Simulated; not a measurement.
**Starting-point dependence of the GW gap of Cs2SnBr6 (Fm-3m)**

Aim: G0W0 for Cs2SnBr6 (Fm-3m) on several starting functionals, at one mesh, band count and screening cutoff.

Program: an electronic-structure code. Level of theory: G0W0 on several functionals, plane waves, PAW. Results are calculated unless marked as measured.

In doubt: masses and optical values from hybrid runs of this build are listed as unsure (steps 3, 4), which bears on the screening that GW takes from such a start.

### Step 1. The structure

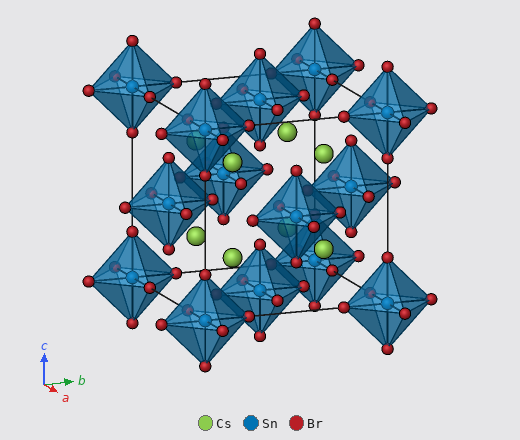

The starting structure, seen slightly off an axis (caesium green, tin blue, bromine red). This picture shows the conventional cell, with its axes. Some periodic images of atoms are drawn too.

The cell and positions are those that the Materials Project relaxed with its own functionals (PBE, PBE+U or r2SCAN), kept fixed. Spin-orbit coupling is left out unless a step names it. The default PAW set here is soft_2. Its files were made with PBE.

### Step 2. G0W0 on LDA

Now the one-shot GW correction: screening in the RPA, then the self-energy of the levels asked for.

This step: G0W0 on LDA, plane waves, PAW.

Contents of input.yaml:

```yaml
crystal:
  lattice:
    - [0.0, 5.4931416073, 5.4931416073]
    - [5.4931416073, 0.0, 5.4931416073]
    - [5.4931416073, 5.4931416073, 0.0]
  atoms:
    - { symbol: Cs, position: [0.75, 0.75, 0.75] }
    - { symbol: Cs, position: [0.25, 0.25, 0.25] }
    - { symbol: Sn, position: [0.0, 0.0, 0.0] }
    - { symbol: Br, position: [0.23935161, 0.23935161, 0.76064839] }
    - { symbol: Br, position: [0.76064839, 0.76064839, 0.23935161] }
    - { symbol: Br, position: [0.76064839, 0.23935161, 0.23935161] }
    - { symbol: Br, position: [0.23935161, 0.76064839, 0.23935161] }
    - { symbol: Br, position: [0.23935161, 0.76064839, 0.76064839] }
    - { symbol: Br, position: [0.76064839, 0.23935161, 0.76064839] }
kpoints:
  mp_grid: { grid: [2, 2, 2] }
hamiltonian:
  xc: lda
scf:
  occupations: { method: fixed }
gw:
  n_empty_bands: 989
  ecut_chi: 120.0
  qp_bands: [v3, c3]
  qp_kpoints: band_edges
  screening: { model: contour_deformation }
```

Launch:

```
$ dft run input.yaml --threads 3 --pin off --max-ram 92160MiB --backend cuda --events-out ev --progress --plain --runs-dir out --devices 1 --max-vram 13GiB  # rebuilt from the run's record
```

Numbers of over 12 decimals in the logs are rounded to 6 here.

Log:

```text
GPUs: using 1 of 1 available (devices: 1).
Engine: dft, x86_64-unknown-linux-gnu
Pseudopotentials: kind: paw
Pseudopotential: Cs, paw, valence charge 9, recommended cutoff 420 eV (normal), Cs.paw
Pseudopotential: Sn, paw, valence charge 14, recommended cutoff 420 eV (normal), Sn.paw
Pseudopotential: Br, paw, valence charge 7, recommended cutoff 420 eV (normal), Br.paw
Functional definition: SPW92
  exchange = slater_x
  correlation = pw_c
device memory: the entry about to start is reckoned to put 4.2 GiB on a device that reports 33.9 GiB free (of which the cap on the GPU budget leaves the run 13.0 GiB)
GPU FFT provider: cuFFT
GPU libraries: cuBLAS 13.8.2, cuFFT 12.4.0, cuSOLVER 12.3.4
Crystal: 9 atoms, lattice volume = 331.507 Å³
Basis set: ecut = 420 eV, 6423 PW (Γ)
Bands: 46, of which v1, the nominal top of the filled ones, is band 37 counted from 1 (36 counted from 0)
Symmetry: 48 space group operations
Space group: Fm-3m (ITA 225), of the structure as read, at distance tolerance 6.9e-5 Å
k-points: 3 of 8
Non-local potential: Cs, projectors of the file, l = 0: 3, l = 1: 2, l = 2: 2, l = 3: 2
Non-local potential: Sn, projectors of the file, l = 0: 2, l = 1: 2, l = 2: 2, l = 3: 2
Non-local potential: Br, projectors of the file, l = 0: 2, l = 1: 2, l = 2: 2
PAW form: soft (Blöchl's): semilocal exchange-correlation on the pseudo side does not see the compensation charge
PAW frozen core: Cs, regenerated for the run's functional, and the local potential with it (the file was generated under x = pbe(κ = 0.804, μ = 0.219515), c = pbe(β = 0.066725))
PAW frozen core: Sn, regenerated for the run's functional, and the local potential with it (the file was generated under x = pbe(κ = 0.804, μ = 0.219515), c = pbe(β = 0.066725))
PAW frozen core: Br, regenerated for the run's functional, and the local potential with it (the file was generated under x = pbe(κ = 0.804, μ = 0.219515), c = pbe(β = 0.066725))
PAW one-centre angular grid: Cs, 194 points (default); XC on 64 Gauss nodes
PAW one-centre angular grid: Sn, 590 points (default); XC on 64 Gauss nodes
PAW one-centre angular grid: Br, 110 points (default); XC on 64 Gauss nodes
Initial density: superposition of atomic densities (neutral atoms: chi_scale 0, normalization atom), corrected by the library's trained network
Initial wavefunctions: pseudopotential atomic-orbital guess
GPU buffer pool allocated for 157464 grid points (all kernels)
GPU transforms: local potential and band sums: pruned to the plane-wave sphere, on 50×54×54
Functional: x = slater, c = lda
SCF iter   1: F=—  HF=-33063.391787 eV  |F-HF|=—  |Δ(HF+E_count)|=         —  Δρ=4.29e-3  dr2=3.76e-2  ethr=1.77e-3  ⟨swp⟩=5.0  Hψ=549  notcnv=0  defer=18
preconditioner: auto → Resta (q_TF=auto, 2.125 Å⁻¹)  ε∞=3.2  [insulator: Δε(μ)=1.199 eV  Ē_g=10.671 eV  n_scr=58 (ndim 8)  ℏωp=15.8 eV  f_vac=0.030  ε∞_Penn≈3.2]
SCF iter   2: F=—  HF=-33063.388356 eV  |F-HF|=—  |Δ(HF+E_count)|=   3.43e-3  Δρ=2.22e-3  dr2=1.13e-2  ethr=5.08e-5  ⟨swp⟩=2.7  Hψ=281  notcnv=0  defer=20
SCF iter   3: F=—  HF=-33063.386293 eV  |F-HF|=—  |Δ(HF+E_count)|=   2.06e-3  Δρ=2.91e-4  dr2=7.67e-4  ethr=1.53e-5  ⟨swp⟩=3.0  Hψ=268  notcnv=0  defer=20
SCF iter   4: F=—  HF=-33063.386159 eV  |F-HF|=—  |Δ(HF+E_count)|=   1.34e-4  Δρ=1.20e-4  dr2=7.94e-5  ethr=1.04e-6  ⟨swp⟩=2.0  Hψ=199  notcnv=0  defer=21
SCF iter   5: F=—  HF=-33063.386155 eV  |F-HF|=—  |Δ(HF+E_count)|=   3.40e-6  Δρ=4.87e-5  dr2=1.01e-5  ethr=1.07e-7  ⟨swp⟩=2.3  Hψ=244  notcnv=0  defer=17
SCF iter   6: F=—  HF=-33063.386157 eV  |F-HF|=—  |Δ(HF+E_count)|=   1.16e-6  Δρ=1.36e-5  dr2=9.37e-7  ethr=1.37e-8  ⟨swp⟩=2.0  Hψ=244  notcnv=0  defer=17
SCF iter   7: F=-33063.386157 eV  HF=-33063.386157 eV  |F-HF|=2.26e-8  |Δ(HF+E_count)|=   1.36e-7  Δρ=2.74e-6  dr2=5.39e-8  ethr=1.35e-10  ⟨swp⟩=16.3  Hψ=827  notcnv=0
SCF 1 converged in 7 iterations: F = -33063.386157 eV  dr2 = 5.39e-8
  greatest PAW one-centre occupation: 0.994 electrons in one spin orbital (limit 2), on the Sn atom at site 2 (counted from 0), in its partial waves of l = 2
device memory: the entry about to start is reckoned to put 5.3 GiB (of the 5.3 GiB reckoned in all, the device holds 0.1 GiB already) on a device that reports 32.2 GiB free (of which the cap on the GPU budget leaves the run 12.9 GiB)
NSCF: frozen V_eff on 3 k-points
the band table was solved once the SCF had ended and its energy, with any forces and stress, was formed, with the checks that follow a solve (623 applications of the Hamiltonian). They found nothing against the state; the energy, forces and stress were not computed again (output.eigenvalues in the input reference)
device memory: the entry about to start is reckoned to put 8.8 GiB on a device that reports 32.3 GiB free (of which the cap on the GPU budget leaves the run 13.0 GiB)
NSCF: frozen V_eff on 3 k-points
G₀W₀ screening: q 1/3
[... further progress lines ...]
device memory: the entry about to start is reckoned to put 1.3 GiB on a device that reports 30.9 GiB free (of which the cap on the GPU budget leaves the run 13.0 GiB)
NSCF: frozen V_eff on 1 k-points
device memory: the entry about to start is reckoned to put 1.3 GiB on a device that reports 30.9 GiB free (of which the cap on the GPU budget leaves the run 13.0 GiB)
NSCF: frozen V_eff on 1 k-points
SCF converged after 7 iterations
Free energy (F): -33063.386157 eV
Harris-Foulkes:  -33063.386157 eV  (|F-HF|=2.26e-8)
Internal energy: -33063.386157 eV  (E = F + TS)
E sigma→0 (E₀):  -33063.386157 eV
Fermi energy:    2.238090 eV
--- Per-component energies (eV) ---
  E_band       = -411.646011
  E_kinetic    = 1275.229446
  E_local      = -3737.960530  (includes V_loc(G=0)·N_el)
  E_nonlocal   = 469.783300
  E_hartree    = 1521.899797
  E_xc         = -2289.065971
  E_vxc        = -977.924389  (∫ρ·V_xc dr)
  E_paw        = -26771.591559  (= ΣΔE_a)
  E_vpaw       = -484.575377  (= ΣTr[D̂ρ^β])
  E_aug_tail   = -0.000004  (compensation charges beyond the density's cutoff)
  E_ewald      = -3533.885714
  E_core_change = 2.205079  (= ΣΔE_core)
  E_smearing   = -0.000000  (= −TS)
  E_closure    = -0.000000  (closes the sum)
  Σ components = -33063.386157   (vs F -33063.386157, Δ=0.00e0)
--- Band table (eV) ---
  k-point 0: bands = [... 33 lower, 1.8257, 2.2381, 2.2381, 2.2381, 3.4677, 6.9133, 7.2662, 7.2662, ... 5 higher]
  k-point 1: bands = [... 33 lower, 1.7892, 1.9814, 1.9979, 1.9979, 4.3378, 6.9247, 8.2047, 8.4611, ... 5 higher]
  k-point 2: bands = [... 33 lower, 1.5659, 1.6048, 1.6048, 2.2168, 4.5825, 8.0541, 8.0541, 8.3738, ... 5 higher]
--- G₀W₀: contour deformation, 7 samples at zero and on the imaginary axis and 2 off it, 8 q-points, 989 empty bands' worth ---
  eigenvalues of the whole cell's RPA ε∞ on this k-mesh (on a slab, of 1 + 4πα/V) = 3.8396, 3.8396, 3.8396; static W/v taken at q = 0 is 0.260446
  gw.qp_kpoints: band_edges: 3 of 3 stored k-points solved, in 1 pass; an edge of the gap read off the rows below is read off those points alone
    ik  band        ε_KS         Σx   Σc(E_QP)       V_xc       Z   E_QP_lin       E_QP  E_QP is
     0    35      2.2381   -20.0251     2.5280   -16.4202  0.7495     1.0883     1.1612  root
     0    36      2.2381   -20.0251     2.5280   -16.4202  0.7495     1.0883     1.1612  root
     0    37      2.2381   -20.0251     2.5280   -16.4202  0.7495     1.0883     1.1612  root
     0    38      3.4677   -11.0844    -2.9591   -14.8694  0.7815     4.3153     4.2935  root
     0    39      6.9133    -4.5767    -3.6338    -9.0618  0.8158     7.7928     7.7646  root
     0    40      7.2662    -7.1125    -3.8851   -11.9320  0.8185     8.2602     8.2006  root
     1    35      1.9814   -19.6803     2.5942   -15.9940  0.7466     0.8096     0.8893  root
     1    36      1.9979   -19.7646     2.4402   -16.2876  0.7470     0.8972     0.9611  root
     1    37      1.9979   -19.7646     2.4402   -16.2876  0.7470     0.8972     0.9611  root
     1    38      4.3378   -12.4232    -3.1690   -16.5096  0.7751     5.2874     5.2552  root
     1    39      6.9247    -7.0889    -3.8536   -11.8213  0.7965     7.8321     7.8034  root
     1    40      8.2047    -4.8535    -3.7702    -9.5124  0.8102     9.1274     9.0934  root
     2    35      1.6048   -19.3088     2.5393   -15.7236  0.7418     0.4884     0.5589  root
     2    36      1.6048   -19.3088     2.5393   -15.7236  0.7418     0.4884     0.5589  root
     2    37      2.2168   -19.9511     2.5194   -16.3565  0.7494     1.0689     1.1416  root
     2    38      4.5825   -12.8579    -3.2320   -17.0322  0.7728     5.5608     5.5247  root
     2    39      8.0541    -8.5115    -4.2455   -13.7607  0.7764     9.1118     9.0578  root
     2    40      8.0541    -8.5115    -4.2455   -13.7607  0.7764     9.1118     9.0578  root
```

Elapsed: 11 s, on 1 × NVIDIA H100 80GB HBM3 (shared by 6 runs) with 3 threads of AMD EPYC 7R13 (Zen 3), shared host; peak memory 2.1 GiB.

In the SCF lines HF is the Harris–Foulkes energy and dr2 the Hartree energy of the density residual, in eV; the loop may stop once dr2 is under the threshold and the program's other checks hold. Hψ counts applications of the Hamiltonian.

This step gave:

```
bands summed                                 : 1026
RPA ε∞ on this mesh (eigenvalues)            : 3.840, 3.840, 3.840
plane waves in the screening matrix          : 965
q-points in the mesh                         : 8
G0W0 gap on the mesh                         : 3.132 eV
k of the valence top                         : 0, 0, 0
k of the conduction bottom                   : 0, 0, 0
starting gap on the mesh                     : 1.230 eV
Z at the valence top                         : 0.7495
Z at the conduction bottom                   : 0.7815
least direct G0W0 gap on the computed points : 3.132 eV
```

The gap on the mesh goes from 1.23 eV to 3.13 eV, a correction of +1.90 eV. Between the two edge states, bare exchange in place of the xc potential would open the gap by 7.39 eV, and correlation takes back 5.49 eV.

### Step 3. G0W0 on HSE06

One-shot GW remembers its start. Another functional's orbitals and levels show by how much.

This step: G0W0 on HSE06, plane waves, PAW.

input.yaml: that of step 2 with these lines changed.

```diff
@@ -18,3 +18,3 @@
 hamiltonian:
-  xc: lda
+  xc: hse06
 scf:
```

Log:

```text
GPUs: using 1 of 1 available (devices: 1).
[...]
davidson cushion auto → on  (no smearing: the cushion is to keep the highest requested band from converging to the state above it; pin scf.eigensolver.cushion to override)
[...]
GPU FFT provider: cuFFT
GPU libraries: cuBLAS 13.8.2, cuFFT 12.4.0, cuSOLVER 12.3.4
Crystal: 9 atoms, lattice volume = 331.507 Å³
Basis set: ecut = 420 eV, 6423 PW (Γ)
Bands: 46, of which v1, the nominal top of the filled ones, is band 37 counted from 1 (36 counted from 0)
[... 1 set-up line as in the run before ...]
[...]
k-points: 3 of 8
[...]
GPU buffer pool allocated for 157464 grid points (all kernels)
[...]
SCF iter   1: F=—  HF=-34076.044141 eV  |F-HF|=—  |Δ(HF+E_count)|=         —  Δρ=1.18e-3  dr2=6.13e-3  ethr=1.77e-3  ⟨swp⟩=16.0  Hψ=720  notcnv=0
[...]
SCF iter   4: F=-34076.047204 eV  HF=-34076.047184 eV  |F-HF|=2.02e-5  |Δ(HF+E_count)|=   3.12e-5  Δρ=1.05e-4  dr2=3.35e-5  ethr=3.28e-7  ⟨swp⟩=3.3  Hψ=340  notcnv=0
SCF 1 stopped early in 4 iterations: F = -34076.047204 eV  dr2 = 3.35e-5
[...]
GPU FFT provider: cuFFT
GPU libraries: cuBLAS 13.8.2, cuFFT 12.4.0, cuSOLVER 12.3.4
[...]
GPU buffer pool allocated for 157464 grid points (all kernels)
[...]
Free energy (F): -34101.804348 eV
Frozen-core exchange: fock
[...]
Internal energy: -34101.804348 eV  (E = F + TS)
E sigma→0 (E₀):  -34101.804348 eV
Fermi energy:    1.643545 eV
[...]
--- Band table (eV) ---
  k-point 0: bands = [... 33 lower, 1.2574, 1.6435, 1.6435, 1.6435, 4.1518, 7.9286, 8.1557, 8.1557]
  k-point 1: bands = [... 33 lower, 1.2146, 1.3790, 1.4380, 1.4380, 5.0281, 7.8123, 9.1967, 9.3955]
  k-point 2: bands = [... 33 lower, 1.0265, 1.0265, 1.1264, 1.6252, 5.2794, 8.9753, 8.9753, 9.3089]
  guard bands above this table: 5 of the run's 46 bands. The solve was not asked for them (output.publish_guard_bands: true or output.eigenvalues: true publishes all)
[...]
0    35      1.6435   -20.0328     2.1177   -17.0439  0.7992     0.7606     0.7723  root
     0    36      1.6435   -20.0328     2.1177   -17.0439  0.7992     0.7606     0.7723  root
     0    37      1.6435   -20.0328     2.1177   -17.0439  0.7992     0.7606     0.7723  root
     0    38      4.1518   -10.7361    -2.8240   -14.1336  0.8306     4.7277     4.7254  root
     0    39      7.9286    -4.4128    -3.2554    -8.0051  0.8568     8.2666     8.2655  root
     0    40      8.1557    -6.8826    -3.4988   -10.8991  0.8359     8.6772     8.6734  root
     1    35      1.3790   -19.7229     2.1651   -16.6657  0.7973     0.4740     0.4869  root
     1    36      1.4380   -19.8329     2.0246   -16.9700  0.7981     0.5888     0.5997  root
[...]
2    37      1.6252   -19.9766     2.1123   -16.9925  0.7992     0.7416     0.7533  root
     2    38      5.2794   -12.3622    -3.0364   -16.1061  0.8227     5.9911     5.9869  root
     2    39      8.9753    -8.1641    -3.7747   -12.5409  0.8263     9.5619     9.5774  root
     2    40      8.9753    -8.1641    -3.7747   -12.5409  0.8263     9.5619     9.5774  root
```

Run time: 68 s. Hardware: 1 × NVIDIA H100 80GB HBM3 (shared by 6 runs) with 3 threads; peak memory 2.2 GiB; 82 s of CPU time.

This step gave:

```
bands summed                                 : 1026
RPA ε∞ on this mesh (eigenvalues)            : 2.890, 2.890, 2.890
plane waves in the screening matrix          : 965
q-points in the mesh                         : 8
G0W0 gap on the mesh                         : 3.953 eV
k of the valence top                         : 0, 0, 0
k of the conduction bottom                   : 0, 0, 0
starting gap on the mesh                     : 2.508 eV
Z at the valence top                         : 0.7992
Z at the conduction bottom                   : 0.8306
least direct G0W0 gap on the computed points : 3.953 eV
```

Against the run with 2×2×2 mesh, 989 empty bands, screening to 120 eV on LDA, the gap moves by +0.82 eV, while the start moved by +1.28 eV.

### Step 4. G0W0 on PBE0

This step: G0W0 on PBE0, plane waves, PAW.

input.yaml: that of step 3 with these lines changed.

```diff
@@ -18,3 +18,3 @@
 hamiltonian:
-  xc: hse06
+  xc: pbe0
 scf:
```

Log:

```text
GPUs: using 1 of 1 available (devices: 1).
[...]
GPU FFT provider: cuFFT
GPU libraries: cuBLAS 13.8.2, cuFFT 12.4.0, cuSOLVER 12.3.4
Crystal: 9 atoms, lattice volume = 331.507 Å³
Basis set: ecut = 420 eV, 6423 PW (Γ)
Bands: 46, of which v1, the nominal top of the filled ones, is band 37 counted from 1 (36 counted from 0)
[... 1 set-up line as in the run before ...]
[...]
k-points: 3 of 8
[...]
1    35      0.9899   -19.7191     2.0173   -17.0471  0.8128     0.3302     0.3352  root
     1    36      1.0544   -19.8354     1.8814   -17.3565  0.8137     0.4530     0.4570  root
[...]
2    37      1.2400   -19.9744     1.9695   -17.3714  0.8144     0.6019     0.6064  root
     2    38      5.6368   -12.3353    -2.9578   -15.7253  0.8365     6.0702     6.0691  root
     2    39      9.3403    -8.1462    -3.6658   -12.1520  0.8372     9.6819     9.6803  root
     2    40      9.3403    -8.1462    -3.6658   -12.1520  0.8372     9.6819     9.6803  root
[key lines of the parts left out:]
Free energy (F): -34098.539422 eV
Fermi energy:    1.257561 eV
```

It took 62 s on 1 × NVIDIA H100 80GB HBM3 (shared by 6 runs) with 3 threads; peak memory 2.2 GiB; 86 s of CPU time.

Numbers from this step:

| Item | Value |
| --- | --- |
| bands summed | 1026 |
| RPA ε∞ on this mesh (eigenvalues) | 2.733, 2.733, 2.733 |
| plane waves in the screening matrix | 965 |
| G0W0 gap on the mesh | 4.171 eV |
| k of the valence top | 0, 0, 0 |
| k of the conduction bottom | 0, 0, 0 |
| starting gap on the mesh | 3.231 eV |
| least direct G0W0 gap on the computed points | 4.171 eV |

Against the run with 2×2×2 mesh, 989 empty bands, screening to 120 eV on HSE06, the gap moves by +0.22 eV, while the start moved by +0.72 eV.

### Step 5. Side by side

All on the 2×2×2 mesh with 989 empty bands and screening to 120 eV. Times are wall times on 1 × NVIDIA H100 80GB HBM3 (shared by 6 runs) with 3 threads of AMD EPYC 7R13 (Zen 3), shared host, good to a factor of about two.

| start | starting gap (eV) | shift (eV) | G0W0 gap (eV) | RPA ε∞ (harmonic mean) | Z (valence, conduction) | time |
| --- | --- | --- | --- | --- | --- | --- |
| LDA | 1.23 | +1.90 | 3.13 | 3.84 | 0.75, 0.78 | 11 s |
| HSE06 | 2.51 | +1.44 | 3.95 | 2.89 | 0.80, 0.83 | 68 s |
| PBE0 | 3.23 | +0.94 | 4.17 | 2.73 | 0.81, 0.84 | 62 s |

How the two edges are built up, in eV (the quasiparticle level is the starting level plus Σx plus Σc less Vxc):

| run | edge | start | Σx | Σc | Vxc | Z | QP |
| --- | --- | --- | --- | --- | --- | --- | --- |
| LDA | valence top | 2.24 | -20.03 | 2.53 | -16.42 | 0.75 | 1.16 |
| LDA | conduction bottom | 3.47 | -11.08 | -2.96 | -14.87 | 0.78 | 4.29 |
| HSE06 | valence top | 1.64 | -20.03 | 2.12 | -17.04 | 0.80 | 0.77 |
| HSE06 | conduction bottom | 4.15 | -10.74 | -2.82 | -14.13 | 0.83 | 4.73 |
| PBE0 | valence top | 1.26 | -20.03 | 1.97 | -17.42 | 0.81 | 0.63 |
| PBE0 | conduction bottom | 4.49 | -10.71 | -2.76 | -13.77 | 0.84 | 4.80 |

For a hybrid start, Vxc holds its share of exact exchange.

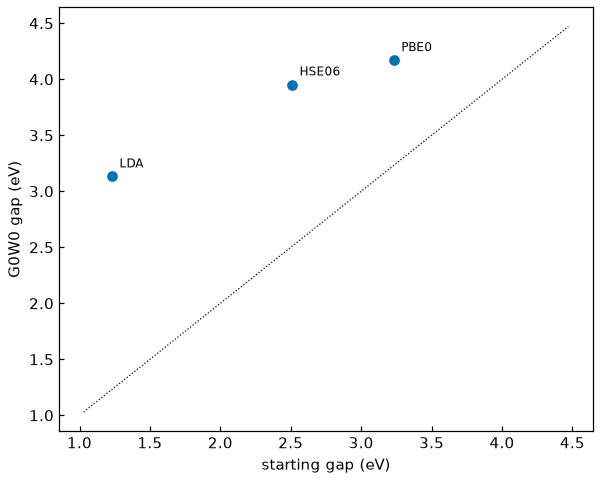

G0W0 gap against starting gap; on the dotted line the correction would vanish.

### Step 6. Results

```
G0W0@LDA     : 3.13 eV (start 1.23 eV)
G0W0@HSE06   : 3.95 eV (start 2.51 eV)
G0W0@PBE0    : 4.17 eV (start 3.23 eV)
known limits : not at the basis limit; no spin-orbit coupling; coarse k mesh
```

The starting gaps span 2.00 eV and the G0W0 gaps 1.04 eV. Between LDA and PBE0, 1.04 eV of the 2.00 eV survives, 52 %. PBE0 screens less than LDA (ε∞ 2.73 against 3.84). Of the 1.04 eV by which its G0W0 gap is higher, the correlation part gives +0.76 eV, and exchange with the one-particle terms, which follow the orbitals, +0.28 eV. The smallest correction, +0.94 eV, is on PBE0, the start nearest to reproducing itself. Bands and cutoff are finite, so the gap is not at the basis limit. The miss can reach some tenths of an eV and take either sign; the mesh is an error of its own. The 2×2×2 mesh is coarse for this cell (its supercell is 16 Å along the shortest edge). The RPA ε∞ on it, from the LDA start, is 3.84; such meshes misread the long-range screening, most where the gap is narrow. The program warns that the mesh is coarse for exact exchange, which bears on the hybrid start's gap. The many-body steps are scalar-relativistic: spin-orbit coupling is not in them.

[Paths, hosts, dates, memory and timing lines, banners, echoed tables and standing remarks are left out of the program output.]

[Logs are printed without paths, hosts, clocks, repeated set-up lines and the standing remarks that a program may print on its own settings, such as how far it seeks lower states.]

[Runs of the session that timed out or met a known fault of the program may be left out.]

[Cells called generated may have been cut or substituted from an entry of the Crystallography Open Database or the Materials Project.]

[Hosts, paths, dates, database ids (printed as entryN), source tags and the programs' standing remarks are cut or masked in the printed files.]
